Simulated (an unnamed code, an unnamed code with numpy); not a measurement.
# Carriers in BaTiO3, part 2 of 3

Aim: where do the bands of BaTiO3 have their extrema, how heavy are electrons and holes, and what Seebeck coefficient follows?

unnamed code; DFT PBEsol, scalar-relativistic, plane waves, PAW; PAW set soft_1.

So far, gap on the ground-state mesh (eV): step 2 (a first look on a coarse mesh) 1.79; step 3 (relaxing cell and atoms, k-mesh 6×6×6, smearing width 0.02 eV) 1.85. The relaxed cell has a = 3.955, c = 4.045 Å (conventional setting).

The database entry behind the starting cell differs from later determinations by our own check (c/a about 0.6 % short), so it need not match the best structure at ambient conditions.

## 5. Bands over the whole zone

A mesh of 12×12×12 points at fixed density shows where the extrema lie and feeds the interpolation.

input.yaml

```yaml
crystal:
  lattice:
    - [3.9554497689, 0.0, 0.0]
    - [0.0, 3.9554497689, 0.0]
    - [0.0, 0.0, 4.0446412393]
  atoms:
    - { symbol: Ba, position: [0.0, 0.0, -0.0019710101] }
    - { symbol: Ti, position: [0.5, 0.5, 0.4827868088] }
    - { symbol: O, position: [0.5, 0.5, 0.0278369826] }
    - { symbol: O, position: [0.5, 0.0, 0.5171736093] }
    - { symbol: O, position: [0.0, 0.5, 0.5171736093] }
kpoints:
  mp_grid: { grid: [6, 6, 6] }
  band_path:
    path:
      - [[0.0, 0.0, 0.0], [0.0, 0.5, 0.0], [0.5, 0.5, 0.0], [0.0, 0.0, 0.0], [0.0, 0.0, 0.5], [0.0, 0.5, 0.5], [0.5, 0.5, 0.5], [0.0, 0.0, 0.5]]
      - [[0.0, 0.5, 0.0], [0.0, 0.5, 0.5]]
      - [[0.5, 0.5, 0.0], [0.5, 0.5, 0.5]]
    npoints: 8
hamiltonian:
  xc: pbesol
  pseudopotentials: { kind: paw, paw: { folder: soft_1 }, xc_functional: pbe }
scf:
  occupations: { method: gaussian, width: 0.01 }
  n_extra_bands: 11
output:
  eigenvalues: true
  boltztrap: { nscf_kmesh: [12, 12, 12] }
basis:
  ecutwfc: 600.0
checkpoint:
  read: start.run
  write: ck
  compress: false
  write_wavefunctions: false
  write_every: 100000
```

On the command line:

```sh
> dft run input.yaml --threads 4 --pin off --max-ram 16384MiB --backend cpu --events-out ev --progress --plain --runs-dir out
```

Numbers of over 12 decimals in the logs are rounded to 6 here.

The program printed:

```text
Warning: checkpoint.read: basis.xc_grid differs: saved 2, current 1 (points along each axis for each point of the dense box; where the key is left out runs that use forces, runs that use the stress, dielectric runs by a finite field, finite-displacement phonons, runs of phonons.displacement_patterns under a GGA or a meta-GGA, phonons by method: dfpt, dielectric runs by the response, runs on support functions, runs on [...]
[...]
Crystal: 5 atoms, lattice volume = 63.281 Å³
Basis set: ecut = 600 eV, 2113 PW (Γ)
Bands: 31, of which v1, the nominal top of the filled ones, is band 20 counted from 1 (19 counted from 0)
Symmetry: 8 space group operations
[...]
k-points: 40 of 216 (time reversal used)
[...]
SCF iter   1: F=—  HF=-10027.654251 eV  |F-HF|=—  |Δ(HF+E_count)|=         —  Δρ=2.56e-6  dr2=9.78e-10  ethr=2.11e-7  ⟨swp⟩=4.2  Hψ=9504  notcnv=0
eigensolver tolerance schedule: the retry pair's looser diagonalisation over-reported the residual by 86493.18 of it (diagonalisation noise at an unbounded share of the residual, at the tolerance the schedule requests for it); recorded, not acted on — ethr = c·dr2/N_el stays at c = 1.0e-1
[...]
SCF iter   6: F=-10027.654251 eV  HF=-10027.654251 eV  |F-HF|=1.82e-12  |Δ(HF+E_count)|=  1.82e-12  Δρ=5.83e-9  dr2=2.06e-14  ethr=1.00e-12  ⟨swp⟩=1.1  Hψ=2718  notcnv=0
SCF 1 converged in 6 iterations: F = -10027.654251 eV  dr2 = 2.06e-14
[...]
NSCF: frozen V_eff on 75 k-points
[...]
SCF converged after 6 iterations
Free energy (F): -10027.654251 eV
[...]
Internal energy: -10027.654251 eV  (E = F + TS)
E sigma→0 (E₀):  -10027.654251 eV
Fermi energy:    11.341748 eV
[...]
--- Band table (eV; the first three rows and the last of 40) ---
  k-point 0: bands = [... 16 lower, 9.1246, 9.9610, 10.0492, 10.0492, 12.2684, 12.6472, 12.6472, 14.6987, ... 7 higher]
  k-point 1: bands = [... 16 lower, 8.9120, 9.4566, 9.9687, 9.9687, 12.2996, 13.0360, 13.0360, 14.6951, ... 7 higher]
  k-point 2: bands = [... 16 lower, 8.5425, 8.7108, 9.8070, 9.8070, 12.3638, 13.7463, 13.7463, 14.6945, ... 7 higher]
  k-point 39: bands = [... 16 lower, 7.9767, 10.1927, 10.1927, 10.4151, 14.7320, 14.7320, 14.7819, 16.9235, ... 7 higher]
```

It took 17 s on 4 threads of Arm Neoverse V2, shared host; peak memory 0.6 GiB; 66 s of CPU time.

Numbers from this step:

| Property | Result |
| --- | --- |
| free energy | -10027.6543 eV |
| energy per atom | -2005.5309 eV |

Electronic bands along the path, in eV, zero at the Fermi level of the run; v1 is the highest filled band, c1 the lowest empty one:

```tsv
point	v4	v3	v2	v1	c1	c2	c3	c4
Γ	-2.22	-1.38	-1.29	-1.29	0.93	1.30	1.30	3.36
X	-2.87	-2.67	-2.08	-1.90	1.41	2.73	2.80	3.40
M	-2.76	-1.92	-1.92	-0.97	2.83	2.83	3.21	3.81
Γ	-2.22	-1.38	-1.29	-1.29	0.93	1.30	1.30	3.36
Z	-2.96	-2.94	-1.61	-1.61	1.05	2.74	2.74	3.35
R	-2.68	-1.89	-1.85	-1.19	2.77	2.78	3.13	4.20
A	-3.37	-1.15	-1.15	-0.93	3.39	3.39	3.44	5.58
Z	-2.96	-2.94	-1.61	-1.61	1.05	2.74	2.74	3.35
jump to X	-2.87	-2.67	-2.08	-1.90	1.41	2.73	2.80	3.40
R	-2.68	-1.89	-1.85	-1.19	2.77	2.78	3.13	4.20
jump to M	-2.76	-1.92	-1.92	-0.97	2.83	2.83	3.21	3.81
A	-3.37	-1.15	-1.15	-0.93	3.39	3.39	3.44	5.58
```

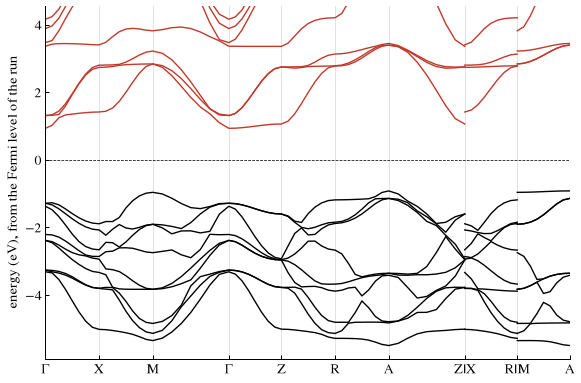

Electronic bands along the path; lines of filled and empty bands in two colours.

On this path the gap is indirect, 1.85 eV, with the valence top at A and the conduction bottom at Γ. The least direct gap is 2.22 eV.

## 6. Locating the extrema

An extremum need not lie on a mesh point. Small steps around each candidate give slope and curvature, and a Newton step moves towards the true extremum.

input.yaml, the sections that differ from step 5:

```yaml
kpoints:
  mp_grid: { grid: [6, 6, 6] }
output:
  eigenvalues: true
  eigenstates:
    kpoints:
      - [0.0, 0.083333333, 0.0]
      - [0.040747843, 0.083333333, 0.0]
      - [0.0, 0.124081177, 0.0]
      - [0.0, 0.083333333, 0.041666667]
      - [0.028813076, 0.11214641, 0.0]
      - [0.028813076, 0.054520257, 0.0]
      - [0.028813076, 0.083333333, 0.029462783]
      - [0.028813076, 0.083333333, -0.029462783]
      - [0.0, 0.11214641, 0.029462783]
      - [0.0, 0.11214641, -0.029462783]
      - [-0.040747843, 0.083333333, 0.0]
      - [0.0, 0.04258549, 0.0]
      - [0.0, 0.083333333, -0.041666667]
      - [-0.028813076, 0.054520257, 0.0]
      - [-0.028813076, 0.11214641, 0.0]
      - [-0.028813076, 0.083333333, -0.029462783]
      - [-0.028813076, 0.083333333, 0.029462783]
      - [0.0, 0.054520257, -0.029462783]
      - [0.0, 0.054520257, 0.029462783]
# crystal, hamiltonian, scf, basis, checkpoint: as in step 5
```

The program printed:

```text
[...]
Crystal: 5 atoms, lattice volume = 63.281 Å³
Basis set: ecut = 600 eV, 2113 PW (Γ)
Bands: 31, of which v1, the nominal top of the filled ones, is band 20 counted from 1 (19 counted from 0)
Symmetry: 8 space group operations
[...]
k-points: 40 of 216 (time reversal used)
[...]
SCF iter   6: F=-10027.654251 eV  HF=-10027.654251 eV  |F-HF|=1.82e-12  |Δ(HF+E_count)|=  1.82e-12  Δρ=5.83e-9  dr2=2.06e-14  ethr=1.00e-12  ⟨swp⟩=1.1  Hψ=2718  notcnv=0
SCF 1 converged in 6 iterations: F = -10027.654251 eV  dr2 = 2.06e-14
[...]
SCF converged after 6 iterations
Free energy (F): -10027.654251 eV
[...]
Internal energy: -10027.654251 eV  (E = F + TS)
E sigma→0 (E₀):  -10027.654251 eV
Fermi energy:    11.341748 eV
[...]
--- Band table (eV; the first three rows and the last of 40) ---
  k-point 0: bands = [... 16 lower, 9.1246, 9.9610, 10.0492, 10.0492, 12.2684, 12.6472, 12.6472, 14.6987, ... 7 higher]
  k-point 1: bands = [... 16 lower, 8.9120, 9.4566, 9.9687, 9.9687, 12.2996, 13.0360, 13.0360, 14.6951, ... 7 higher]
  k-point 2: bands = [... 16 lower, 8.5425, 8.7108, 9.8070, 9.8070, 12.3638, 13.7463, 13.7463, 14.6945, ... 7 higher]
  k-point 39: bands = [... 16 lower, 7.9767, 10.1927, 10.1927, 10.4151, 14.7320, 14.7320, 14.7819, 16.9235, ... 7 higher]
```

It took 4.3 s on 4 threads; peak memory 0.43 GiB; 16 s of CPU time.

## 7. Search between mesh points

input.yaml, the sections that differ from step 6:

```yaml
output:
  eigenvalues: true
  eigenstates:
    kpoints:
      - [0.0, 0.053339292, 0.0]
      - [0.013582614, 0.053339292, 0.0]
      - [0.0, 0.066921907, 0.0]
      - [0.0, 0.053339292, 0.013888889]
      - [0.009604359, 0.062943651, 0.0]
      - [0.009604359, 0.043734934, 0.0]
      - [0.009604359, 0.053339292, 0.009820928]
      - [0.009604359, 0.053339292, -0.009820928]
      - [0.0, 0.062943651, 0.009820928]
      - [0.0, 0.062943651, -0.009820928]
      - [-0.013582614, 0.053339292, 0.0]
      - [0.0, 0.039756678, 0.0]
      - [0.0, 0.053339292, -0.013888889]
      - [-0.009604359, 0.043734934, 0.0]
      - [-0.009604359, 0.062943651, 0.0]
      - [-0.009604359, 0.053339292, -0.009820928]
      - [-0.009604359, 0.053339292, 0.009820928]
      - [0.0, 0.043734934, -0.009820928]
      - [0.0, 0.043734934, 0.009820928]
# crystal, kpoints, hamiltonian, scf, basis, checkpoint: as in step 6
```

The program printed:

```text
[...]
Crystal: 5 atoms, lattice volume = 63.281 Å³
Basis set: ecut = 600 eV, 2113 PW (Γ)
Bands: 31, of which v1, the nominal top of the filled ones, is band 20 counted from 1 (19 counted from 0)
Symmetry: 8 space group operations
[...]
k-points: 40 of 216 (time reversal used)
[...]
--- Band table (eV; the first three rows and the last of 40) ---
  k-point 0: bands = [... 16 lower, 9.1246, 9.9610, 10.0492, 10.0492, 12.2684, 12.6472, 12.6472, 14.6987, ... 7 higher]
  k-point 1: bands = [... 16 lower, 8.9120, 9.4566, 9.9687, 9.9687, 12.2996, 13.0360, 13.0360, 14.6951, ... 7 higher]
  k-point 2: bands = [... 16 lower, 8.5425, 8.7108, 9.8070, 9.8070, 12.3638, 13.7463, 13.7463, 14.6945, ... 7 higher]
  k-point 39: bands = [... 16 lower, 7.9767, 10.1927, 10.1927, 10.4151, 14.7320, 14.7320, 14.7819, 16.9235, ... 7 higher]
[key lines of the parts left out:]
SCF converged after 6 iterations
Free energy (F): -10027.654251 eV
Fermi energy:    11.341748 eV
```

The job ended after 4.3 s (4 threads; peak memory 0.43 GiB).

## 8. Curvature at the band edges

Central differences along 13 directions give the curvature at each extremum. Two step lengths are used, which the caption names.

input.yaml, the sections that differ from step 7:

```yaml
output:
  eigenvalues: true
  eigenstates:
    kpoints:
      - [0.0, 0.0, 0.0]
      - [0.005036235, 0.0, 0.0]
      - [0.0, 0.005036235, 0.0]
      - [0.0, 0.0, 0.005149797]
      - [0.003561156, 0.003561156, 0.0]
      - [0.003561156, -0.003561156, 0.0]
      - [0.003561156, 0.0, 0.003641457]
      - [0.003561156, 0.0, -0.003641457]
      [... 151 more points cut here ...]
# crystal, kpoints, hamiltonian, scf, basis, checkpoint: as in step 7
```

The program printed:

```text
[...]
Crystal: 5 atoms, lattice volume = 63.281 Å³
Basis set: ecut = 600 eV, 2113 PW (Γ)
Bands: 31, of which v1, the nominal top of the filled ones, is band 20 counted from 1 (19 counted from 0)
Symmetry: 8 space group operations
[...]
k-points: 40 of 216 (time reversal used)
[...]
SCF iter   6: F=-10027.654251 eV  HF=-10027.654251 eV  |F-HF|=1.82e-12  |Δ(HF+E_count)|=  1.82e-12  Δρ=5.83e-9  dr2=2.06e-14  ethr=1.00e-12  ⟨swp⟩=1.1  Hψ=2718  notcnv=0
SCF 1 converged in 6 iterations: F = -10027.654251 eV  dr2 = 2.06e-14
[...]
SCF converged after 6 iterations
Free energy (F): -10027.654251 eV
[...]
Internal energy: -10027.654251 eV  (E = F + TS)
E sigma→0 (E₀):  -10027.654251 eV
Fermi energy:    11.341748 eV
[...]
--- Band table (eV; the first three rows and the last of 40) ---
  k-point 0: bands = [... 16 lower, 9.1246, 9.9610, 10.0492, 10.0492, 12.2684, 12.6472, 12.6472, 14.6987, ... 7 higher]
  k-point 1: bands = [... 16 lower, 8.9120, 9.4566, 9.9687, 9.9687, 12.2996, 13.0360, 13.0360, 14.6951, ... 7 higher]
  k-point 2: bands = [... 16 lower, 8.5425, 8.7108, 9.8070, 9.8070, 12.3638, 13.7463, 13.7463, 14.6945, ... 7 higher]
  k-point 39: bands = [... 16 lower, 7.9767, 10.1927, 10.1927, 10.4151, 14.7320, 14.7320, 14.7819, 16.9235, ... 7 higher]
```

It took 13 s on 4 threads; peak memory 0.55 GiB; 51 s of CPU time.

This step gave:

```
gap                             : 1.853 eV
least direct gap at the extrema : 2.219 eV
```

Principal masses from central differences at 0.008 and 0.03 1/Å; none where several bands meet, where no mass tensor could be fitted or where the gap at the point is too small for a parabola. Band extrema:

```tsv
band	point	k1	k2	k3	valleys in the zone	degeneracy	E - E_VBM (eV)	direct gap there (eV)	m1 (m_e)	m2 (m_e)	m3 (m_e)	DOS mass of one valley (m_e)	conductivity mass (m_e)	non-parabolicity (1/eV)
conduction	Γ	0	0	0	1	1	1.853	2.219	0.404	0.404	7.65	1.08	0.59	-
valence	A	-0.5	-0.5	-0.5	1	1	0	4.317	0.804	0.804	22.4	2.44	1.18	-
valence	(0,0.05,0)	0	0.0532	0	4	1	-0.3507	2.27	0.869	1.02	1.18	1.01	1.01	-
```

Cartesian directions of the cell. Directional masses, by row:

```tsv
band	point	branch from the edge	offset from the edge (eV)	m along 100 (m_e)	m along 010 (m_e)	m along 001 (m_e)	m along 110 (m_e)	m along 101 (m_e)	m along 011 (m_e)	m along 111 (m_e)
conduction	Γ	1	0	0.404	0.404	7.55	0.404	0.768	0.768	0.59
valence	A	1	0	0.804	0.804	21.6	0.803	1.55	1.55	1.18
valence	(0,0.05,0)	1	0	1.19	0.871	1.02	1	1.09	0.941	1
valence	(0,0.05,0)	2	0.0497	-	0.961	2.91	-	-	1.44	-
```

The refined gap is 1.853 eV, within a few meV of the value on the ground-state mesh. Spin–orbit coupling is left out, and with these heavy atoms it can move the edges and change the masses.

## 9. Transport from the interpolated bands

Boltzmann transport with one relaxation time: doping only moves the chemical potential, and τ drops out of the Seebeck and Hall coefficients.

This step: DFT PBEsol, scalar-relativistic, plane waves, PAW; PAW set soft_1 (unnamed code with numpy post-processing).

This step gave:

```yaml
hole_density_of_states_mass_at_300_k: 3.25 m_e, all valleys
electron_density_of_states_mass_at_300_k: 1.15 m_e, all valleys; rough where light
gap_used: 1.853 eV
```

(Continued in part 3 of 3.)

[Launcher and loader lines and one remark on files are left out of these logs.]

[Logs are printed without paths, hosts, clocks, repeated set-up lines and the standing remarks that a program may print on its own settings, such as how far it seeks lower states.]

[Hosts, paths, dates, database ids (printed as entryN), source tags and the programs' standing remarks are cut or masked in the printed files.]
